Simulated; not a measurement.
Single-point calculation of CH7AlB2Si

System: CH7AlB2Si, SMILES CB1[BH][AlH][SiH2]1.
Method: RKS LC-wPBE/def2-mTZVP.

The geometry comes from this level: PBE0-D4/def2-TZVP.

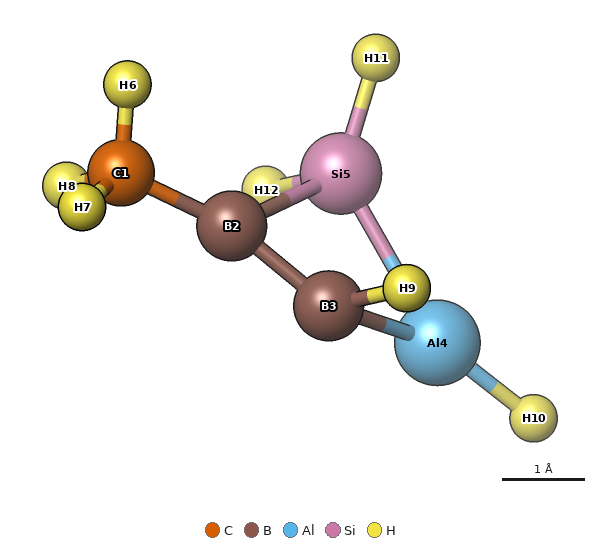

Figure 1. The input geometry (ball-and-stick view, seen at a tilt; atoms are numbered from 1 in the order of the input). Sticks mark near contacts.

**Input file**
```yaml
crystal:
  periodic: [false, false, false]
  atoms:
    - {symbol: C, position_ang: [-1.889033, -0.469363, 0.995974]}
    - {symbol: B, position_ang: [-0.459390, -0.003002, 0.646657]}
    - {symbol: B, position_ang: [1.006910, 0.463140, 0.789905]}
    - {symbol: Al, position_ang: [2.586871, 0.219510, -0.447444]}
    - {symbol: Si, position_ang: [0.363316, 0.057736, -1.333826]}
    - {symbol: H, position_ang: [-2.647977, 0.022721, 0.380857]}
    - {symbol: H, position_ang: [-2.137912, -0.329433, 2.050606]}
    - {symbol: H, position_ang: [-1.971574, -1.540252, 0.772864]}
    - {symbol: H, position_ang: [1.269168, 1.656029, 0.776765]}
    - {symbol: H, position_ang: [4.139948, 0.373264, -0.664278]}
    - {symbol: H, position_ang: [-0.411816, 0.890034, -2.295888]}
    - {symbol: H, position_ang: [0.228490, -1.395683, -1.638093]}
basis:
  gaussian: {orbitals: def2-mTZVP}
hamiltonian: {xc: {name: LC-wPBE}}
```

Hardware: 4 threads of AMD EPYC, 23 GiB of memory available, shared host.

Run as:
```bash
dft run in.yaml --threads 4 --pin off --events-out ev --progress --plain --max-ram 10444MiB
```

**The program's output**
```
Functional definition: LC-wPBE
  name "LC-wPBE"
  cite "Vydrov & Scuseria, J. Chem. Phys. 125, 234109 (2006) doi:10.1063/1.2409292"
  cite "Heyd & Scuseria, J. Chem. Phys. 120, 7274 (2004) doi:10.1063/1.1668634"
  cite "Ernzerhof & Perdew, J. Chem. Phys. 109, 3313 (1998) doi:10.1063/1.476928"
  cite "Perdew, Burke & Ernzerhof, Phys. Rev. Lett. 77, 3865 (1996) doi:10.1103/PhysRevLett.77.3865"
  parent pbe
  parameter omega = 0.4/bohr
  exchange = pbe_x_sr(omega) + exact_x_lr(omega)
  correlation = pbe_c
1285 factors; their error is unknown
472 factors; integrals over basis functions are off by at most 1.5e-5 eV
mean field evaluation 1: about -16965.0853 eV, gradient 4.0e1 eV
mean field evaluation 2: about -16967.5579 eV, gradient 2.8e1 eV
mean field evaluation 4: about -16969.8189 eV, gradient 1.4e0 eV
mean field evaluation 8: about -16969.8335 eV, gradient 7.0e-2 eV
mean field evaluation 16: about -16969.7798 eV, gradient 2.6e-4 eV
mean field -16969.77978965 eV, -623.6279047397 hartree, gradient 4.2e-5 eV, S^2 0.000000; 0 other end points of the search recorded, 0 dependent functions left out
reference -16969.77978966 eV, -623.6279047400 hartree; 25, 25 occupied and 97, 97 virtual orbitals, 1285 factors
Total energy: -16969.77978966 eV, -623.6279047400 hartree
```

**Results in brief**

- outcome: converged
- total energy: −16969.7798 eV
- SCF solution under orbital rotations: stable
- wall time: 1.3 s (CPU time 4.4 s)
- peak memory: 0.23 GiB
